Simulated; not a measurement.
# Optical response of a layer of CaH2S2 (model structure)

A sheet has no bulk dielectric constant, so the results for CaH2S2 (model structure) are given per area. The cell was made here by substitution or stacking, whether or not such a phase is known.

Program: an electronic-structure code. Level of theory: DFT, PBE, plane-wave PAW, default files, scalar-relativistic, independent-particle optical response without local fields. Results are calculated unless marked as measured.

## Step 1: The starting structure

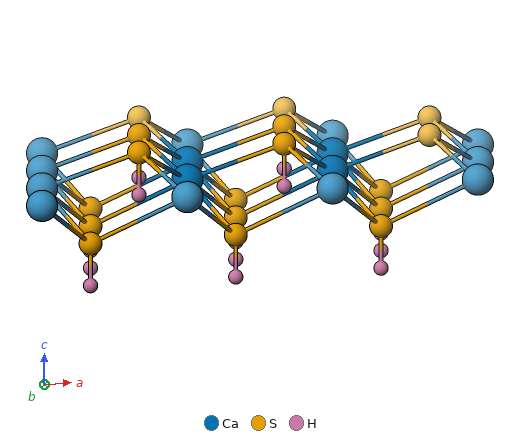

Start, viewed nearly edge on; calcium blue, sulfur orange, hydrogen pink. 2×2×1 cells are drawn. Some periodic images of atoms are drawn too.

The cell holds 5 atoms: 1 Ca, 2 S and 2 H. Its edges and angles: a = 4.603 Å, b = 4.603 Å, c = 30.666 Å, α = 90.0°, β = 90.0°, γ = 60.0°. All O replaced by S in a single layer of CaH2O2. Vacuum lies along c. The height across the vacuum is the one that the program set for its solve, not the one typed.

## Step 2: Relaxation

Spectra hang on bond lengths, so the cell is first brought to its minimum.

This step: DFT, PBE, plane-wave PAW, default files, scalar-relativistic, relaxation.

Contents of input.yaml:

```yaml
crystal:
  lattice:
    - [4.60322606, 0.0, 0.0]
    - [2.30161303, 3.98651071, 0.0]
    - [0.0, 0.0, 18.88545421]
  atoms:
    - { symbol: Ca, position: [0.66666667, 0.66666667, 0.53845153] }
    - { symbol: S, position: [0.0, 0.0, 0.47063295] }
    - { symbol: S, position: [0.33333333, 0.33333333, 0.59088769] }
    - { symbol: H, position: [0.0, 0.0, 0.40911231] }
    - { symbol: H, position: [0.33333333, 0.33333333, 0.52889497] }
  periodic: [true, true, false]
kpoints:
  mp_grid: { grid: [7, 7, 1] }
scf:
  occupations: { method: fermi_dirac, width: 0.05 }
hamiltonian:
  xc: pbe
  pseudopotentials: { kind: paw }
output:
  forces: true
  stress: true
relax:
  f_tol: 0.02
  max_steps: 50
  cell: {}
```

Started as:

```sh
$ dft run input.yaml --threads 4 --pin off --max-ram 8192MiB --backend cpu --events-out ev --progress --plain --runs-dir out
```

Numbers of over 12 decimals in the logs are rounded to 6 here.

Log:

```text
Warning: crystal.periodic: the lattice vector that does not repeat stood 0.000° off the slab's normal, 18.885 Å along it as the deck builds it. The run solves the slab on a vector along the normal, 30.666 Å long, with every atom where it was (on the deck's vector they left 15.45 Å outside them, and the widest stretch free of ions among them is 1.16 Å). A fractional position that the run reports is one of the run's ce [...]
crystal.periodic: the lattice vector that does not repeat stood 0.000° off the slab's normal, 18.885 Å along it as the deck builds it. The run solves the slab on a vector along the normal, 30.666 Å long, with every atom where it was (on the deck's vector they left 15.45 Å outside them, and the widest stretch free of ions among them is 1.16 Å). A fractional position that the run reports is one of the run's cell, which [...]
Engine: dft, x86_64-unknown-linux-gnu
Pseudopotentials: kind: paw
Pseudopotential: Ca, paw, valence charge 10, recommended cutoff 420 eV (normal), Ca.paw
Pseudopotential: S, paw, valence charge 6, recommended cutoff 420 eV (normal), S.paw
Pseudopotential: H, paw, valence charge 1, recommended cutoff 420 eV (normal), H.paw
Functional definition: PBE
  parameter kappa = 0.804
  parameter beta = 0.066725
  exchange = pbe_x(kappa = kappa, mu = beta*pi^2/3)
  correlation = pbe_c(beta = beta)
Crystal: 5 atoms, lattice volume = 562.743 Å³
Basis set: ecut = 420 eV, 11089 PW (Γ), exchange–correlation on 64×64×432 points (8 copies of the dense FFT grid, shifted against one another)
Bands: 17, of which v1, the nominal top of the filled ones, is band 12 counted from 1 (11 counted from 0)
Symmetry: 6 space group operations
Space group: P3m1 (ITA 156), of the structure as read, at distance tolerance 8.3e-5 Å
k-points: 8 of 49 (time reversal used)
Non-local potential: Ca, projectors of the file, l = 0: 3, l = 1: 2, l = 2: 2
Non-local potential: S, projectors of the file, l = 0: 2, l = 1: 2, l = 2: 2
Non-local potential: H, projectors of the file, l = 0: 2, l = 1: 1
PAW form: soft (Blöchl's): semilocal exchange-correlation on the pseudo side does not see the compensation charge
PAW one-centre angular grid: Ca, 110 points (default); XC on 64 Gauss nodes
PAW one-centre angular grid: S, 110 points (default); XC on 64 Gauss nodes
PAW one-centre angular grid: H, 110 points (default); XC on 64 Gauss nodes
Initial density: superposition of atomic densities (neutral atoms: chi_scale 0, normalization atom), corrected by the library's trained network
Initial wavefunctions: pseudopotential atomic-orbital guess
Functional: x = pbe(κ = 0.804, μ = 0.219515), c = pbe(β = 0.066725)
SCF iter   1: F=—  HF=-3655.668176 eV  |F-HF|=—  |Δ(HF+E_count)|=         —  Δρ=9.86e-4  dr2=3.95e-2  ethr=1.77e-3  ⟨swp⟩=19.2  Hψ=1667  notcnv=0
preconditioner: auto → Resta (q_TF=auto, 1.613 Å⁻¹)  ε∞=1.4  [insulator: Δε(μ)=3.805 eV  Ē_g=9.844 eV  σ=0.050 eV  W_gap=1.00  n_scr=32 (ndim 8)  ℏωp=6.3 eV  f_vac=0.798  D(μ)=0.00/eV (n_scr^D=0)  ε∞_Penn≈1.4  vacuum switching on, ρ_ref=7.0e-3 e/Å³]
SCF iter   2: F=—  HF=-3655.660152 eV  |F-HF|=—  |Δ(HF+E_count)|=   8.02e-3  Δρ=9.05e-4  dr2=8.04e-3  ethr=1.64e-4  ⟨swp⟩=4.0  Hψ=340  notcnv=0  defer=8
SCF iter   3: F=—  HF=-3655.659307 eV  |F-HF|=—  |Δ(HF+E_count)|=   8.45e-4  Δρ=3.30e-4  dr2=1.14e-3  ethr=3.35e-5  ⟨swp⟩=3.5  Hψ=258  notcnv=0  defer=8
SCF iter   4: F=—  HF=-3655.660016 eV  |F-HF|=—  |Δ(HF+E_count)|=   7.09e-4  Δρ=1.02e-4  dr2=1.05e-4  ethr=4.74e-6  ⟨swp⟩=2.4  Hψ=209  notcnv=0  defer=8
SCF iter   5: F=—  HF=-3655.660120 eV  |F-HF|=—  |Δ(HF+E_count)|=   1.04e-4  Δρ=2.69e-5  dr2=4.22e-6  ethr=4.36e-7  ⟨swp⟩=2.9  Hψ=260  notcnv=0  defer=8
SCF iter   6: F=—  HF=-3655.660144 eV  |F-HF|=—  |Δ(HF+E_count)|=   2.42e-5  Δρ=7.33e-6  dr2=3.15e-7  ethr=1.76e-8  ⟨swp⟩=3.2  Hψ=263  notcnv=0  defer=8
SCF iter   7: F=-3655.660144 eV  HF=-3655.660144 eV  |F-HF|=4.28e-8  |Δ(HF+E_count)|=   1.86e-7  Δρ=2.43e-6  dr2=4.85e-8  ethr=4.17e-10  ⟨swp⟩=6.0  Hψ=575  notcnv=0
SCF 1 converged in 7 iterations: F = -3655.660144 eV  dr2 = 4.85e-8
  greatest PAW one-centre occupation: 0.995 electrons in one spin orbital (limit 2), on the Ca atom at site 0 (counted from 0), in its partial waves of l = 0
relax step   1: F+E_penalty+E_count = -3655.66014425 eV  Δ(F+E_penalty+E_count) = +0.000e0 eV  max|allowed force component| = 7.869e0 eV/Å  Δτ_max = 0.0000 Å  P = +0.135 N/m  Ω = 562.743 Å³  fix = [c, alpha, beta]  reactions: c +0.000 N/m  (7 SCF iters, dr2 threshold 1.00e-7 eV, accepted)
Crystal: 5 atoms, lattice volume = 560.947 Å³
Basis set: ecut = 420 eV, 11053 PW (Γ), exchange–correlation on 64×64×432 points (8 copies of the dense FFT grid, shifted against one another)
Initial density: handed on by an earlier stage of this run
Initial wavefunctions: those handed on with the density
iter 1 solved again at ethr=1.82e-3 eV; its pass at ethr=3.10e-3 eV (dr2=4.36e-1 eV) is discarded
SCF iter   1: F=—  HF=-3656.769356 eV  |F-HF|=—  |Δ(HF+E_count)|=         —  Δρ=9.81e-3  dr2=4.35e-1  ethr=1.82e-3  ⟨swp⟩=1.0  Hψ=1111  notcnv=0
preconditioner: auto → Resta (q_TF=auto, 1.614 Å⁻¹)  ε∞=1.4  [insulator: Δε(μ)=3.872 eV  Ē_g=9.509 eV  σ=0.050 eV  W_gap=1.00  n_scr=32 (ndim 8)  ℏωp=6.3 eV  f_vac=0.785  D(μ)=0.00/eV (n_scr^D=0)  ε∞_Penn≈1.4  vacuum switching on, ρ_ref=6.6e-3 e/Å³]
SCF iter   2: F=—  HF=-3656.680503 eV  |F-HF|=—  |Δ(HF+E_count)|=   8.89e-2  Δρ=3.73e-3  dr2=6.07e-2  ethr=1.81e-3  ⟨swp⟩=3.0  Hψ=298  notcnv=0  defer=2
SCF iter   3: F=—  HF=-3656.670294 eV  |F-HF|=—  |Δ(HF+E_count)|=   1.02e-2  Δρ=1.94e-3  dr2=1.20e-2  ethr=2.53e-4  ⟨swp⟩=3.9  Hψ=313  notcnv=0  defer=8
SCF iter   4: F=—  HF=-3656.669562 eV  |F-HF|=—  |Δ(HF+E_count)|=   7.32e-4  Δρ=4.40e-4  dr2=1.20e-3  ethr=4.99e-5  ⟨swp⟩=2.2  Hψ=210  notcnv=0  defer=8
SCF iter   5: F=—  HF=-3656.669506 eV  |F-HF|=—  |Δ(HF+E_count)|=   5.61e-5  Δρ=1.11e-4  dr2=7.46e-5  ethr=5.00e-6  ⟨swp⟩=2.0  Hψ=178  notcnv=0  defer=8
SCF iter   6: F=—  HF=-3656.669652 eV  |F-HF|=—  |Δ(HF+E_count)|=   1.46e-4  Δρ=2.41e-5  dr2=4.48e-6  ethr=3.11e-7  ⟨swp⟩=2.1  Hψ=198  notcnv=0  defer=8
SCF iter   7: F=-3656.669653 eV  HF=-3656.669653 eV  |F-HF|=7.66e-8  |Δ(HF+E_count)|=   1.21e-6  Δρ=6.57e-6  dr2=2.29e-7  ethr=2.08e-9  ⟨swp⟩=6.4  Hψ=595  notcnv=0
SCF 2 converged in 7 iterations: F = -3656.669653 eV  dr2 = 2.29e-7
[...]
SCF iter   2: F=—  HF=-3656.910832 eV  |F-HF|=—  |Δ(HF+E_count)|=   2.61e-2  Δρ=1.89e-3  dr2=1.14e-2  ethr=4.76e-4  ⟨swp⟩=3.5  Hψ=260  notcnv=0
SCF iter   3: F=—  HF=-3656.909434 eV  |F-HF|=—  |Δ(HF+E_count)|=   1.40e-3  Δρ=9.24e-4  dr2=2.13e-3  ethr=4.75e-5  ⟨swp⟩=2.5  Hψ=258  notcnv=0
SCF iter   4: F=—  HF=-3656.909547 eV  |F-HF|=—  |Δ(HF+E_count)|=   1.13e-4  Δρ=1.16e-4  dr2=9.85e-5  ethr=8.87e-6  ⟨swp⟩=2.9  Hψ=210  notcnv=0
SCF iter   5: F=—  HF=-3656.909623 eV  |F-HF|=—  |Δ(HF+E_count)|=   7.63e-5  Δρ=4.38e-5  dr2=2.29e-5  ethr=4.10e-7  ⟨swp⟩=2.9  Hψ=243  notcnv=0
SCF iter   6: F=—  HF=-3656.909624 eV  |F-HF|=—  |Δ(HF+E_count)|=   5.06e-7  Δρ=2.16e-5  dr2=5.88e-6  ethr=9.56e-8  ⟨swp⟩=2.5  Hψ=206  notcnv=0
SCF iter   7: F=-3656.909623 eV  HF=-3656.909623 eV  |F-HF|=2.77e-9  |Δ(HF+E_count)|=   6.74e-7  Δρ=5.23e-6  dr2=1.94e-7  ethr=2.08e-9  ⟨swp⟩=4.5  Hψ=638  notcnv=0
SCF 3 converged in 7 iterations: F = -3656.909623 eV  dr2 = 1.94e-7
relax step   3: F+E_penalty+E_count = -3656.90962309 eV  Δ(F+E_penalty+E_count) = -2.400e-1 eV  max|allowed force component| = 8.584e-1 eV/Å  Δτ_max = 0.1241 Å  P = -0.228 N/m  Ω = 559.035 Å³  energy of the carried Pulay correction = +2.727e-4 eV  fix = [c, alpha, beta]  reactions: c -0.000 N/m  (7 SCF iters, dr2 threshold 5.00e-7 eV, accepted)
[...]
relax step   4: F+E_penalty+E_count = -3656.94133734 eV  Δ(F+E_penalty+E_count) = -3.171e-2 eV  max|allowed force component| = 2.968e-1 eV/Å  Δτ_max = 0.1301 Å  P = -0.554 N/m  Ω = 548.094 Å³  energy of the carried Pulay correction = +1.088e-3 eV  fix = [c, alpha, beta]  reactions: c -0.000 N/m  (7 SCF iters, dr2 threshold 5.00e-7 eV, accepted)
[...]
relax step   5: F+E_penalty+E_count = -3656.95114825 eV  Δ(F+E_penalty+E_count) = -9.811e-3 eV  max|allowed force component| = 5.887e-2 eV/Å  Δτ_max = 0.0369 Å  P = -0.304 N/m  Ω = 546.648 Å³  energy of the carried Pulay correction = +1.197e-3 eV  fix = [c, alpha, beta]  reactions: c -0.000 N/m  (7 SCF iters, dr2 threshold 5.00e-7 eV, accepted)
[...]
relax step   6: F+E_penalty+E_count = -3656.95327085 eV  Δ(F+E_penalty+E_count) = -2.123e-3 eV  max|allowed force component| = 3.720e-2 eV/Å  Δτ_max = 0.0070 Å  P = -0.155 N/m  Ω = 542.998 Å³  energy of the carried Pulay correction = +1.473e-3 eV  fix = [c, alpha, beta]  reactions: c -0.000 N/m  (5 SCF iters, dr2 threshold 2.17e-7 eV, accepted)
[...]
relax step   7: F+E_penalty+E_count = -3656.95447739 eV  Δ(F+E_penalty+E_count) = -1.207e-3 eV  max|allowed force component| = 5.320e-2 eV/Å  Δτ_max = 0.0077 Å  P = -0.031 N/m  Ω = 538.755 Å³  energy of the carried Pulay correction = +1.797e-3 eV  fix = [c, alpha, beta]  reactions: c -0.000 N/m  (6 SCF iters, dr2 threshold 8.65e-8 eV, accepted)
[...]
relax step   8: F+E_penalty+E_count = -3656.95471846 eV  Δ(F+E_penalty+E_count) = -2.411e-4 eV  max|allowed force component| = 8.807e-3 eV/Å  Δτ_max = 0.0047 Å  P = -0.000 N/m  Ω = 537.443 Å³  energy of the carried Pulay correction = +1.897e-3 eV  fix = [c, alpha, beta]  reactions: c -0.000 N/m  (5 SCF iters, dr2 threshold 1.77e-7 eV, accepted)
Initial wavefunctions: pseudopotential atomic-orbital guess (no wavefunctions were taken with the density)
iter 1 solved again at ethr=5.20e-6 eV; its pass at ethr=3.10e-3 eV (dr2=1.25e-3 eV) is discarded
SCF iter   1: F=—  HF=-3656.953380 eV  |F-HF|=—  |Δ(HF+E_count)|=         —  Δρ=3.40e-5  dr2=7.31e-7  ethr=5.20e-6  ⟨swp⟩=4.0  Hψ=2080  notcnv=0
eigensolver tolerance schedule: the retry pair's looser diagonalisation over-reported the residual by 1708.52 of it (diagonalisation noise at an unbounded share of the residual, at the tolerance the schedule requests for it); recorded, not acted on — ethr = c·dr2/N_el stays at c = 1.0e-1
preconditioner: auto → Resta (q_TF=auto, 1.625 Å⁻¹)  ε∞=1.5  [insulator: Δε(μ)=3.920 eV  Ē_g=9.479 eV  σ=0.050 eV  W_gap=1.00  n_scr=20 (ndim 8)  ℏωp=6.4 eV  f_vac=0.784  D(μ)=0.00/eV (n_scr^D=0)  ε∞_Penn≈1.5  vacuum switching on, ρ_ref=6.5e-3 e/Å³]
SCF iter   2: F=—  HF=-3656.953500 eV  |F-HF|=—  |Δ(HF+E_count)|=   1.20e-4  Δρ=1.69e-5  dr2=1.76e-7  ethr=3.04e-9  ⟨swp⟩=4.1  Hψ=372  notcnv=0
SCF iter   3: F=—  HF=-3656.953501 eV  |F-HF|=—  |Δ(HF+E_count)|=   9.38e-7  Δρ=3.74e-6  dr2=1.37e-7  ethr=7.34e-10  ⟨swp⟩=2.1  Hψ=211  notcnv=0
SCF iter   4: F=—  HF=-3656.953501 eV  |F-HF|=—  |Δ(HF+E_count)|=   1.21e-9  Δρ=6.86e-7  dr2=2.07e-9  ethr=5.70e-10  ⟨swp⟩=2.0  Hψ=183  notcnv=0
SCF iter   5: F=—  HF=-3656.953501 eV  |F-HF|=—  |Δ(HF+E_count)|=  8.26e-10  Δρ=1.88e-7  dr2=1.54e-10  ethr=8.64e-12  ⟨swp⟩=3.5  Hψ=275  notcnv=0
SCF iter   6: F=-3656.953501 eV  HF=-3656.953501 eV  |F-HF|=2.05e-11  |Δ(HF+E_count)|=  1.85e-10  Δρ=5.93e-8  dr2=1.46e-11  ethr=1.00e-12  ⟨swp⟩=8.2  Hψ=770  notcnv=0
SCF 9 converged in 6 iterations: F = -3656.953501 eV  dr2 = 1.46e-11
relax step   9: F+E_penalty+E_count = -3656.95350065 eV  Δ(F+E_penalty+E_count) = +1.218e-3 eV  max|allowed force component| = 8.571e-3 eV/Å  Δτ_max = 0.0000 Å  P = -0.018 N/m  Ω = 537.443 Å³  fix = [c, alpha, beta]  reactions: c -0.000 N/m  stress off target by 1.76e-2 N/m on what of the cell is left free  SCF on the basis re-selected at this cell (its energy is not comparable with the rows above)  (6 SCF iters)
basis re-selected at this cell: Δ(F+E_penalty+E_count) = +1.218e-3 eV, ΔP = -0.017 N/m vs the last step (what re-selecting the basis moved, of the pressure what is left beyond the Pulay correction that the steps carried, after the strain that the cell walked since its last selection, with what the two solves' SCF thresholds leave and, on support functions, any second-order correction that the steps lacked; it is no m [...]
SCF converged after 6 iterations
Free energy (F): -3656.953501 eV
Harris-Foulkes:  -3656.953501 eV  (|F-HF|=2.05e-11)
Internal energy: -3656.953501 eV  (E = F + TS)
E sigma→0 (E₀):  -3656.953501 eV
Fermi energy:    -3.745806 eV
--- Per-component energies (eV) ---
  E_band       = -408.921516
  E_kinetic    = 518.006565
  E_local      = -19963.822043  (includes V_loc(G=0)·N_el)
  E_nonlocal   = 123.466564
  E_hartree    = 9679.213567
  E_xc         = -349.612392
  E_vxc        = -369.294831  (∫ρ·V_xc dr)
  E_paw        = -2060.022679  (= ΣΔE_a)
  E_vpaw       = -75.702377  (= ΣTr[D̂ρ^β])
  E_aug_tail   = -0.002391  (compensation charges beyond the density's cutoff)
  E_ewald      = 8395.819308
  E_smearing   = -0.000000  (= −TS)
  E_closure    = -0.000000  (closes the sum)
  Σ components = -3656.953501   (vs F -3656.953501, Δ=0.00e0)
--- Forces (eV/Å), atoms counted from 1 ---
  atom   1  Ca     0.00000000    -0.00000000    -0.00857264
  atom   2  S     -0.00000000     0.00000000     0.00367616
  atom   3  S      0.00000000    -0.00000000     0.00789754
  atom   4  H     -0.00000000     0.00000000    -0.00316128
  atom   5  H      0.00000000    -0.00000000     0.00015388
  max |Σ_I F_I| component: 6.34e-6 eV/Å
--- 2D stress c σ (N/m, compression-positive) ---
       -0.017552       0.000000       0.000000
        0.000000      -0.017552      -0.000000
        0.000000      -0.000000      -0.000000
  P = ½ c Tr σ = -0.0176 N/m
--- Relaxed structure (8 steps of the walk, 8 accepted, 1 SCFs on fresh bases) ---
  F+E_penalty+E_count = -3656.95350065 eV   max|allowed force component| = 8.571e-3 eV/Å   (the final SCF, on the basis selected at the relaxed cell)
  cell:  # Å, volume = 537.4433 Å³
    - [4.498562, -7.746692391427558e-18, 0]
    - [2.249281, 3.895869, 0]
    - [0, 0, 30.665821]
  atoms:
    - { symbol: Ca, position: [0.666667, 0.666667, 0.332405] }
    - { symbol: S, position: [2.1867795974774276e-17, -2.590520391481349e-17, 0.287654] }
    - { symbol: S, position: [0.333333, 0.333333, 0.371929] }
    - { symbol: H, position: [1.8843051773410056e-17, -2.5905203914813463e-17, 0.243632] }
    - { symbol: H, position: [0.333333, 0.333333, 0.327386] }
```

Run time: 22 s. Hardware: 4 threads of AMD EPYC 7R43, shared host; peak memory 0.78 GiB.

With the open boundary the program solves in a cell lengthened to 30.7 Å along the normal; volumes below are of that cell.

Step by step:

```tsv
step	energy less that of the first step (eV)	largest force component (eV/Å)	volume (Å³)
1	0.0000	7.8695	562.74
2	-1.0095	3.1079	560.95
3	-1.2495	0.8584	559.03
4	-1.2812	0.2968	548.09
5	-1.2910	0.0589	546.65
6	-1.2931	0.0372	543.00
7	-1.2943	0.0532	538.75
8	-1.2946	0.0088	537.44
9*	-1.2934	0.0086	537.44
```

Relaxation steps marked * repeat the geometry before them on a plane-wave basis chosen anew for their cell, so energy and pressure can jump there.

Forces are held to the 6 operations that the run works with; a distortion that breaks them can't arise in this run.

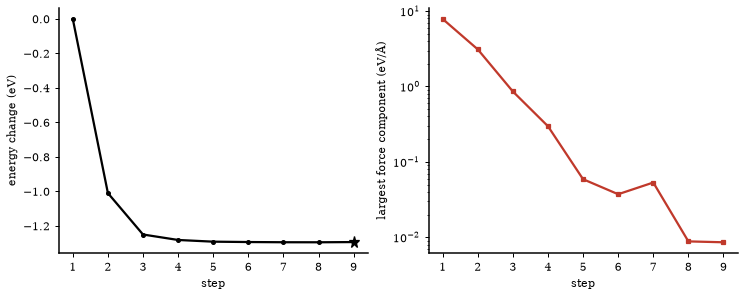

Energy and largest force along the relaxation. Stars mark steps on a basis chosen anew.

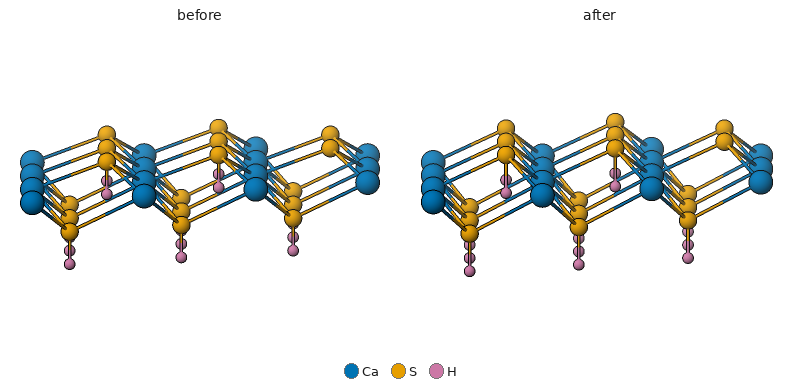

The structure before and after the relaxation, drawn at the same scale.

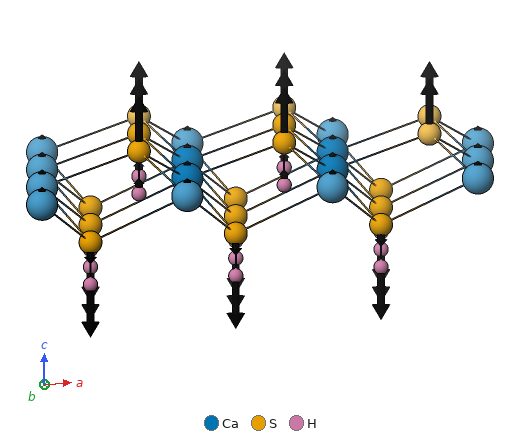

Displacements in the relaxation, exaggerated, measured against the changing cell; the longest in the cell stands for 0.26 Å. 2×2×1 cells are drawn. Some periodic images of atoms are drawn too.

```tsv
cell as run	before	after	change
a (Å)	4.603	4.499	-2.3 %
b (Å)	4.603	4.499	-2.3 %
```

The atoms that moved most (Å, along periodic axes as changes of fractional coordinates times the final cell, across vacuum about the mean position):

```tsv
atom	dx	dy	dz	length
H4	0.000	0.000	-0.255	0.255
S3	0.000	0.000	0.246	0.246
S2	0.000	0.000	-0.067	0.067
H5	0.000	0.000	0.051	0.051
Ca1	0.000	0.000	0.025	0.025
```

Final coordinates:

```xyz
5
Lattice="4.4986 0.0000 0.0000 2.2493 3.8959 0.0000 0.0000 0.0000 30.6658" Properties=species:S:1:pos:R:3
Ca    4.4986    2.5972   10.1935
S     0.0000    0.0000    8.8211
S     2.2493    1.2986   11.4055
H     0.0000    0.0000    7.4712
H     2.2493    1.2986   10.0396
```

The relaxation ends with a largest force component of 0.0086 eV/Å.

(Part 1 of 2 ends here.)

[Logs are printed without paths, hosts, clocks, repeated set-up lines and the standing remarks that a program may print on its own settings, such as how far it seeks lower states.]

[Hosts, paths, dates, database ids (printed as entryN), source tags and the programs' standing remarks are cut or masked in the printed files.]
